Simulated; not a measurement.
# How AgCl refracts light

AgCl (space group Fm3̄m, No. 225), with a = 5.597 Å. The response was computed with PBEsol and spin–orbit coupling, from independent transitions between the bands, on a mesh of 10 × 10 × 10 k-points with the bands interpolated in between, with Gaussian lines of 0.17 eV full width. The curves follow from the dielectric function.

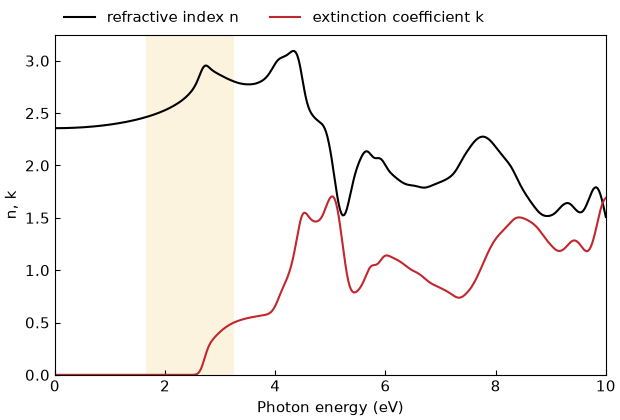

Far below the gap n is 2.36, and at 2 eV it has grown to 2.53. The smallest vertical gap is 2.74 eV. Past its maximum n falls steeply while k is large: the anomalous dispersion of a strong absorption band. Visible light is shaded.

Excitons are missing, so measured absorption is stronger near its onset. Local fields are left out too. The smallest gap of all, 0.70 eV, is indirect; the weak absorption that sets in there needs phonons and is missing here. PBEsol as a rule gives too small gaps, so direct absorption probably starts at a higher energy in the real crystal.

The run (SCF, optical response and bands, PBEsol, spin-orbit, AgCl, 2 atoms, k-mesh 7×7×7, cutoff 420 eV, dense mesh 10×10×10) took 50 s on 4 threads of Arm Neoverse V1, shared host.
